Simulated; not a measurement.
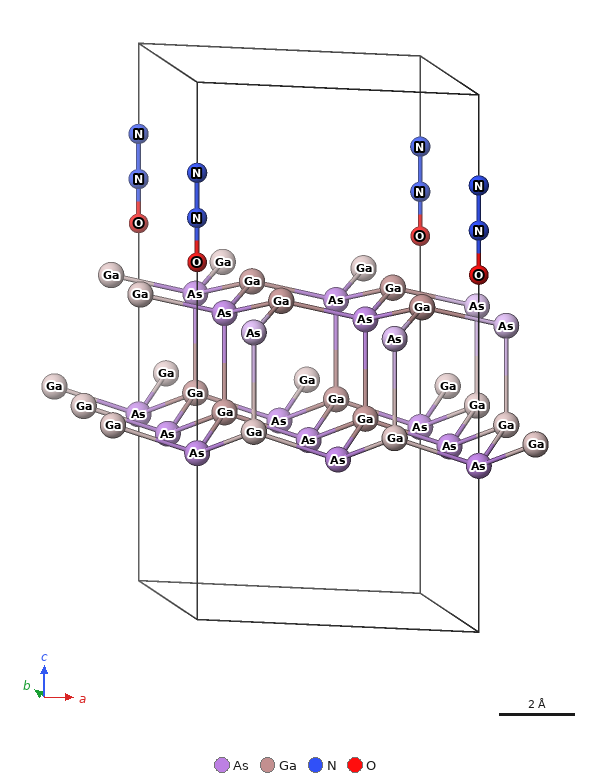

**Figure 1.** The input geometry (ball-and-stick view of the cell of the calculation, with the vacuum cut short, seen slightly off an axis; neighbours outside the cell are drawn fainter). An atom can appear more than once, as a periodic image.

## Ga₈As₈N₂O: geometry relaxation (part 1 of 3)

The run: geometry relaxation of Ga₈As₈N₂O (slab, 19 atoms in the cell). Method and program: DFT PBE+D3(BJ), scalar-relativistic, plane waves, PAW, no spin polarisation.

The structure derives from an entry of the Crystallography Open Database. The input holds or restrains some coordinates. Forces given for the steps count only the free coordinates. It belongs to a series of runs on one base structure; here: 1 N2O a cell, upright, over a hollow As-Ga site.

## The input
```yaml
crystal:
  lattice:
    - [8.0267120191, 0.0, 0.0]
    - [-4.0133560095, 6.9513365174, 0.0]
    - [0.0, 0.0, 24.5340143248]
  atoms:
    - { symbol: As, position: [0.5, 0.0, 0.3260779053] }
    - { symbol: As, position: [0.5, 0.5, 0.3260779053] }
    - { symbol: As, position: [0.0, 0.0, 0.3260779053] }
    - { symbol: As, position: [0.0, 0.5, 0.3260779053] }
    - { symbol: Ga, position: [0.1666666667, 0.8333333333, 0.3594692148] }
    - { symbol: Ga, position: [0.1666666667, 0.3333333333, 0.3594692148] }
    - { symbol: Ga, position: [0.6666666667, 0.8333333333, 0.3594692148] }
    - { symbol: Ga, position: [0.6666666667, 0.3333333333, 0.3594692148] }
    - { symbol: As, position: [0.6666666667, 0.8333333333, 0.46959655] }
    - { symbol: As, position: [0.6666666667, 0.3333333333, 0.46959655] }
    - { symbol: As, position: [0.1666666667, 0.8333333333, 0.46959655] }
    - { symbol: As, position: [0.1666666667, 0.3333333333, 0.46959655] }
    - { symbol: Ga, position: [0.3333333333, 0.6666666667, 0.4927725834] }
    - { symbol: Ga, position: [0.3333333333, 0.1666666667, 0.4927725834] }
    - { symbol: Ga, position: [0.8333333333, 0.6666666667, 0.4927725834] }
    - { symbol: Ga, position: [0.8333333333, 0.1666666667, 0.4927725834] }
    - { symbol: "N", position: [0.0, 0.0, 0.6373840584] }
    - { symbol: "N", position: [0.0, 0.0, 0.5872536564] }
    - { symbol: O, position: [0.0, 0.0, 0.5380158927] }
basis:
  ecutwfc: 420
kpoints:
  mp_grid: { grid: [2, 2, 1] }
hamiltonian:
  xc: pbe
  dispersion: d3bj
scf:
  occupations: { method: gaussian, width: 0.05 }
output:
  forces: true
  eigenvalues: true
  write_density: true
  write_potential: true
  elf: true
  volumetric_format: npy
relax:
  adjacent_minimum: "off"
  f_tol: 0.04
  max_steps: 100
  constraints: [{ sites: [0, 1, 2, 3, 4, 5, 6, 7] }]
efield:
  axis: 3
  dipole_correction: true
  ramp_width: 0.04
```

Run on 4 threads of Intel Xeon (Sapphire Rapids), 32 GiB of memory available, shared host.

Run as:
```bash
dft run input.yaml --threads 4 --pin off --max-ram 10240MiB --backend cpu --events-out ev --progress --plain --runs-dir out
```

## The program's output
```
Engine: dft, x86_64-unknown-linux-gnu
Pseudopotentials: kind: paw
Pseudopotential: As, paw, valence charge 15, recommended cutoff 420 eV (normal), As.paw
Pseudopotential: Ga, paw, valence charge 13, recommended cutoff 420 eV (normal), Ga.paw
Pseudopotential: N, paw, valence charge 5, recommended cutoff 420 eV (normal), N.paw
Pseudopotential: O, paw, valence charge 6, recommended cutoff 420 eV (normal), O.paw
Functional definition: PBE
  parameter kappa = 0.804
  parameter beta = 0.06672455060314922
  exchange = pbe_x(kappa = kappa, mu = beta*pi^2/3)
  correlation = pbe_c(beta = beta)
Crystal: 19 atoms, lattice volume = 1368.909 Å³
Basis set: ecut = 420 eV, 26739 PW (Γ), exchange–correlation on 108×108×360 points (8 copies of the dense FFT grid, shifted against one another)
Bands: 144, of which v1, the nominal top of the filled ones, is band 120 counted from 1 (119 counted from 0)
Symmetry: 6 space group operations
Space group: P3m1 (ITA 156), of the structure as read, at distance tolerance 1.1e-4 Å
k-points: 2 of 4
Non-local potential: As, projectors of the file, l = 0: 2, l = 1: 2, l = 2: 3, l = 3: 1
Non-local potential: Ga, projectors of the file, l = 0: 2, l = 1: 2, l = 2: 3, l = 3: 1
Non-local potential: N, projectors of the file, l = 0: 2, l = 1: 2, l = 2: 1
Non-local potential: O, projectors of the file, l = 0: 2, l = 1: 2, l = 2: 1
PAW form: soft (Blöchl's): semilocal exchange-correlation on the pseudo side does not see the compensation charge
PAW one-centre angular grid: As, 590 points (default); XC on 64 Gauss nodes
PAW one-centre angular grid: Ga, 590 points (default); XC on 64 Gauss nodes
PAW one-centre angular grid: N, 110 points (default); XC on 64 Gauss nodes
PAW one-centre angular grid: O, 110 points (default); XC on 64 Gauss nodes
Initial density: superposition of atomic densities (neutral atoms: chi_scale 0, normalization atom), corrected by the library's trained network
Initial wavefunctions: pseudopotential atomic-orbital guess
Functional: x = pbe(κ = 0.804, μ = 0.2195149727645171), c = pbe(β = 0.06672455060314922)
SCF iter   1: F=—  HF=-70447.680758 eV  |F-HF|=—  |Δ(HF+E_count)|=         —  Δρ=6.22e-3  dr2=3.82e0  ethr=1.77e-3  p=0.274 e·Å  D=3.63e-2 V/Å  ΔV_dip=-0.89 eV  dr2_dipole=9.20e-1  V_vac-E_F(+/−)=4.26/5.15 eV  ⟨swp⟩=6.0  Hψ=1143  notcnv=0  defer=10
efield: sawtooth ramp at fractional position 0.9617 (placed from the atoms, in the widest stretch of the axis that holds none; the zero of the levels goes with the place), width 0.0400; the density the first Hamiltonian is built on has a dipole p = 0.274 e·Å; the dipole correction subtracts the counter field D = 3.63e-2 V/Å, which shifts the + side's vacuum level by -0.89 eV against the − side's; the planar-averaged density in the ramp window peaks in size at 1.4e-5 e/Å³
preconditioner: auto → Resta (q_TF=auto, 2.041 Å⁻¹)  ε∞=1.9  [insulator: Δε(μ)=0.407 eV  Ē_g=13.605 eV  σ=0.050 eV  W_gap=1.00  n_scr=212 (ndim 8)  ℏωp=12.6 eV  f_vac=0.666  D(μ)=0.00/eV (n_scr^D=0)  ε∞_Penn≈1.9  vacuum switching on, ρ_ref=1.3e-2 e/Å³]
SCF iter   2: F=—  HF=-70455.215714 eV  |F-HF|=—  |Δ(HF+E_count)|=    7.53e0  Δρ=4.95e-2  dr2=3.71e2  ethr=1.59e-3  p=1.315 e·Å  D=1.74e-1 V/Å  ΔV_dip=-4.26 eV  dr2_dipole=1.36e2  V_vac-E_F(+/−)=2.67/6.93 eV  ⟨swp⟩=3.5  Hψ=527  notcnv=1  defer=30  recentre
preconditioner: auto → LDOS  [insulator: Δε(μ)=0.372 eV  Ē_g=13.146 eV  σ=0.050 eV  W_gap=0.67  n_scr=212 (ndim 8)  ℏωp=12.5 eV  f_vac=0.667  D(μ)=15.69/eV (n_scr^D=64)  ε∞_Penn≈1.9  β→1.0]
SCF iter   3: F=—  HF=-70447.544021 eV  |F-HF|=—  |Δ(HF+E_count)|=    7.67e0  Δρ=4.75e-3  dr2=2.70e0  ethr=1.59e-3  p=0.310 e·Å  D=4.10e-2 V/Å  ΔV_dip=-1.01 eV  dr2_dipole=7.20e-1  V_vac-E_F(+/−)=4.21/5.22 eV  ⟨swp⟩=3.5  Hψ=526  notcnv=0  defer=18
SCF iter   4: F=—  HF=-70447.367583 eV  |F-HF|=—  |Δ(HF+E_count)|=   1.76e-1  Δρ=3.07e-3  dr2=9.98e-1  ethr=1.12e-3  p=0.376 e·Å  D=4.97e-2 V/Å  ΔV_dip=-1.22 eV  dr2_dipole=2.93e-1  V_vac-E_F(+/−)=4.09/5.31 eV  ⟨swp⟩=1.0  Hψ=332  notcnv=0  defer=29
SCF iter   5: F=—  HF=-70447.307861 eV  |F-HF|=—  |Δ(HF+E_count)|=   5.97e-2  Δρ=2.33e-3  dr2=2.52e-1  ethr=4.16e-4  p=0.452 e·Å  D=5.98e-2 V/Å  ΔV_dip=-1.47 eV  dr2_dipole=5.80e-4  V_vac-E_F(+/−)=3.89/5.36 eV  ⟨swp⟩=2.0  Hψ=330  notcnv=0  defer=30
SCF iter   6: F=—  HF=-70447.322135 eV  |F-HF|=—  |Δ(HF+E_count)|=   1.43e-2  Δρ=2.47e-3  dr2=1.03e0  ethr=1.05e-4  p=0.427 e·Å  D=5.64e-2 V/Å  ΔV_dip=-1.38 eV  dr2_dipole=3.42e-1  V_vac-E_F(+/−)=3.95/5.33 eV  ⟨swp⟩=2.0  Hψ=348  notcnv=0  defer=31  recentre
SCF iter   7: F=—  HF=-70447.284240 eV  |F-HF|=—  |Δ(HF+E_count)|=   3.79e-2  Δρ=1.61e-3  dr2=4.82e-1  ethr=1.05e-4  p=0.466 e·Å  D=6.16e-2 V/Å  ΔV_dip=-1.51 eV  dr2_dipole=1.54e-1  V_vac-E_F(+/−)=3.84/5.35 eV  ⟨swp⟩=2.0  Hψ=347  notcnv=0  defer=31
SCF iter   8: F=—  HF=-70447.251431 eV  |F-HF|=—  |Δ(HF+E_count)|=   3.28e-2  Δρ=6.53e-4  dr2=1.63e-2  ethr=1.05e-4  p=0.539 e·Å  D=7.13e-2 V/Å  ΔV_dip=-1.75 eV  dr2_dipole=3.77e-3  V_vac-E_F(+/−)=3.62/5.37 eV  ⟨swp⟩=2.0  Hψ=340  notcnv=0  defer=31
SCF iter   9: F=—  HF=-70447.248294 eV  |F-HF|=—  |Δ(HF+E_count)|=   3.14e-3  Δρ=1.79e-4  dr2=1.02e-3  ethr=6.79e-6  p=0.580 e·Å  D=7.66e-2 V/Å  ΔV_dip=-1.88 eV  dr2_dipole=1.27e-4  V_vac-E_F(+/−)=3.50/5.38 eV  ⟨swp⟩=2.0  Hψ=418  notcnv=0  defer=31
SCF iter  10: F=—  HF=-70447.248403 eV  |F-HF|=—  |Δ(HF+E_count)|=   1.09e-4  Δρ=1.45e-4  dr2=2.73e-3  ethr=4.26e-7  p=0.574 e·Å  D=7.59e-2 V/Å  ΔV_dip=-1.86 eV  dr2_dipole=6.49e-4  V_vac-E_F(+/−)=3.51/5.37 eV  ⟨swp⟩=2.0  Hψ=381  notcnv=0  defer=31
SCF iter  11: F=—  HF=-70447.248391 eV  |F-HF|=—  |Δ(HF+E_count)|=   1.25e-5  Δρ=7.57e-5  dr2=6.19e-4  ethr=4.26e-7  p=0.572 e·Å  D=7.56e-2 V/Å  ΔV_dip=-1.85 eV  dr2_dipole=1.19e-4  V_vac-E_F(+/−)=3.52/5.37 eV  ⟨swp⟩=1.0  Hψ=257  notcnv=0  defer=31
SCF iter  12: F=-70447.248379 eV  HF=-70447.248388 eV  |F-HF|=9.35e-6  |Δ(HF+E_count)|=   2.29e-6  Δρ=1.95e-5  dr2=1.54e-5  ethr=1.67e-8  p=0.572 e·Å  D=7.56e-2 V/Å  ΔV_dip=-1.85 eV  dr2_dipole=1.16e-6  V_vac-E_F(+/−)=3.52/5.37 eV  ⟨swp⟩=24.5  Hψ=2773  notcnv=0
SCF 1 converged in 12 iterations: F = -70447.248379 eV  dr2 = 1.54e-5
  greatest PAW one-centre occupation: 0.999 electrons in one spin orbital (limit 2), on the As atom at site 0 (counted from 0), in its partial waves of l = 2
relax step   1: F+E_penalty+E_count = -70447.24837912 eV  Δ(F+E_penalty+E_count) = +0.000e0 eV  max|allowed force component| = 6.880e0 eV/Å  Δτ_max = 0.0000 Å  (12 SCF iters, dr2 threshold 4.00e-5 eV, accepted)
Initial density: handed on by an earlier stage of this run
Initial wavefunctions: those handed on with the density
iter 1 solved again at ethr=3.58e-4 eV; its pass at ethr=3.10e-3 eV (dr2=8.59e-1 eV) is discarded
SCF iter   1: F=—  HF=-70448.236746 eV  |F-HF|=—  |Δ(HF+E_count)|=         —  Δρ=1.34e-2  dr2=8.62e-1  ethr=3.58e-4  p=0.572 e·Å  D=7.56e-2 V/Å  ΔV_dip=-1.85 eV  dr2_dipole=3.31e-2  V_vac-E_F(+/−)=3.52/5.37 eV  ⟨swp⟩=1.5  Hψ=958  notcnv=0  defer=22
efield: sawtooth ramp at fractional position 0.9617 (handed on by an earlier solve), width 0.0400; the density the first Hamiltonian is built on has a dipole p = 0.572 e·Å; the dipole correction subtracts the counter field D = 7.56e-2 V/Å, which shifts the + side's vacuum level by -1.85 eV against the − side's; the planar-averaged density in the ramp window peaks in size at 4.3e-6 e/Å³
preconditioner: auto → LDOS  [insulator: Δε(μ)=0.454 eV  Ē_g=13.400 eV  σ=0.050 eV  W_gap=0.62  n_scr=212 (ndim 8)  ℏωp=12.5 eV  f_vac=0.668  D(μ)=15.37/eV (n_scr^D=64)  ε∞_Penn≈1.9  β→1.0]
SCF iter   2: F=—  HF=-70448.770211 eV  |F-HF|=—  |Δ(HF+E_count)|=   5.33e-1  Δρ=1.67e-2  dr2=3.94e0  ethr=3.58e-4  p=0.716 e·Å  D=9.47e-2 V/Å  ΔV_dip=-2.32 eV  dr2_dipole=9.78e-2  V_vac-E_F(+/−)=3.07/5.39 eV  ⟨swp⟩=4.5  Hψ=622  notcnv=0  defer=22  recentre
SCF iter   3: F=—  HF=-70448.136744 eV  |F-HF|=—  |Δ(HF+E_count)|=   6.33e-1  Δρ=7.20e-3  dr2=4.63e-1  ethr=3.58e-4  p=0.585 e·Å  D=7.73e-2 V/Å  ΔV_dip=-1.90 eV  dr2_dipole=1.36e-2  V_vac-E_F(+/−)=3.49/5.38 eV  ⟨swp⟩=4.5  Hψ=608  notcnv=0  defer=27
SCF iter   4: F=—  HF=-70448.060706 eV  |F-HF|=—  |Δ(HF+E_count)|=   7.60e-2  Δρ=1.82e-3  dr2=3.94e-2  ethr=1.93e-4  p=0.631 e·Å  D=8.34e-2 V/Å  ΔV_dip=-2.05 eV  dr2_dipole=8.36e-6  V_vac-E_F(+/−)=3.34/5.39 eV  ⟨swp⟩=3.0  Hψ=514  notcnv=0  defer=30
SCF iter   5: F=—  HF=-70448.054386 eV  |F-HF|=—  |Δ(HF+E_count)|=   6.32e-3  Δρ=3.11e-4  dr2=8.12e-4  ethr=1.64e-5  p=0.625 e·Å  D=8.26e-2 V/Å  ΔV_dip=-2.03 eV  dr2_dipole=3.00e-5  V_vac-E_F(+/−)=3.36/5.39 eV  ⟨swp⟩=3.0  Hψ=435  notcnv=0  defer=30
SCF iter   6: F=—  HF=-70448.054473 eV  |F-HF|=—  |Δ(HF+E_count)|=   8.72e-5  Δρ=1.02e-4  dr2=1.64e-4  ethr=3.38e-7  p=0.628 e·Å  D=8.30e-2 V/Å  ΔV_dip=-2.04 eV  dr2_dipole=3.06e-6  V_vac-E_F(+/−)=3.35/5.39 eV  ⟨swp⟩=2.0  Hψ=413  notcnv=0  defer=30
SCF iter   7: F=-70448.054465 eV  HF=-70448.054480 eV  |F-HF|=1.44e-5  |Δ(HF+E_count)|=   6.82e-6  Δρ=4.85e-5  dr2=4.19e-5  ethr=4.17e-8  p=0.628 e·Å  D=8.30e-2 V/Å  ΔV_dip=-2.04 eV  dr2_dipole=6.83e-8  V_vac-E_F(+/−)=3.35/5.39 eV  ⟨swp⟩=21.5  Hψ=2717  notcnv=0
SCF 2 converged in 7 iterations: F = -70448.054465 eV  dr2 = 4.19e-5
  greatest PAW one-centre occupation: 0.999 electrons in one spin orbital (limit 2), on the As atom at site 2 (counted from 0), in its partial waves of l = 2
relax step   2: F+E_penalty+E_count = -70448.05446514 eV  Δ(F+E_penalty+E_count) = -8.061e-1 eV  max|allowed force component| = 2.136e0 eV/Å  Δτ_max = 0.1943 Å  (7 SCF iters, dr2 threshold 1.00e-4 eV, accepted)
[... from here on the SCF iterations and repeated set-up lines of each step are left out, up to the last step ...]
SCF 3 converged in 7 iterations: F = -70448.322624 eV  dr2 = 3.03e-5
relax step   3: F+E_penalty+E_count = -70448.32262371 eV  Δ(F+E_penalty+E_count) = -2.682e-1 eV  max|allowed force component| = 1.029e0 eV/Å  Δτ_max = 0.1947 Å  (7 SCF iters, dr2 threshold 1.00e-4 eV, accepted)
SCF 4 converged in 7 iterations: F = -70448.478552 eV  dr2 = 3.30e-5
relax step   4: F+E_penalty+E_count = -70448.47855172 eV  Δ(F+E_penalty+E_count) = -1.559e-1 eV  max|allowed force component| = 5.425e-1 eV/Å  Δτ_max = 0.1949 Å  (7 SCF iters, dr2 threshold 1.00e-4 eV, accepted)
SCF 5 converged in 7 iterations: F = -70448.579765 eV  dr2 = 3.65e-5
relax step   5: F+E_penalty+E_count = -70448.57976488 eV  Δ(F+E_penalty+E_count) = -1.012e-1 eV  max|allowed force component| = 3.393e-1 eV/Å  Δτ_max = 0.1950 Å  (7 SCF iters, dr2 threshold 6.82e-5 eV, accepted)
SCF 6 converged in 7 iterations: F = -70448.640901 eV  dr2 = 3.12e-5
relax step   6: F+E_penalty+E_count = -70448.64090088 eV  Δ(F+E_penalty+E_count) = -6.114e-2 eV  max|allowed force component| = 2.160e-1 eV/Å  Δτ_max = 0.1946 Å  (7 SCF iters, dr2 threshold 3.20e-5 eV, accepted)
SCF 7 converged in 8 iterations: F = -70448.677665 eV  dr2 = 1.33e-6
relax step   7: F+E_penalty+E_count = -70448.67766539 eV  Δ(F+E_penalty+E_count) = -3.676e-2 eV  max|allowed force component| = 6.053e-2 eV/Å  Δτ_max = 0.1948 Å  (8 SCF iters, dr2 threshold 1.82e-5 eV, accepted)
SCF 8 converged in 13 iterations: F = -70448.690428 eV  dr2 = 3.81e-8
relax step   8: F+E_penalty+E_count = -70448.69042805 eV  Δ(F+E_penalty+E_count) = -1.276e-2 eV  max|allowed force component| = 2.103e-1 eV/Å  Δτ_max = 0.1953 Å  (13 SCF iters, accepted)
SCF 9 converged in 9 iterations: F = -70448.705206 eV  dr2 = 2.82e-6
relax step   9: F+E_penalty+E_count = -70448.70520609 eV  Δ(F+E_penalty+E_count) = -1.478e-2 eV  max|allowed force component| = 1.061e-1 eV/Å  Δτ_max = 0.1692 Å  (9 SCF iters, dr2 threshold 3.47e-6 eV, accepted)
SCF 10 converged in 7 iterations: F = -70448.706635 eV  dr2 = 1.41e-6
relax step  10: F+E_penalty+E_count = -70448.70663510 eV  Δ(F+E_penalty+E_count) = -1.429e-3 eV  max|allowed force component| = 4.703e-2 eV/Å  Δτ_max = 0.0574 Å  (7 SCF iters, dr2 threshold 2.87e-6 eV, accepted)
```

Cost: the PBE+D3(BJ) relaxation behind this (19 atoms in its input) took 76 s on 4 threads of Intel Xeon Platinum 8488C (Sapphire Rapids). The machine was shared, and the program was a development build.
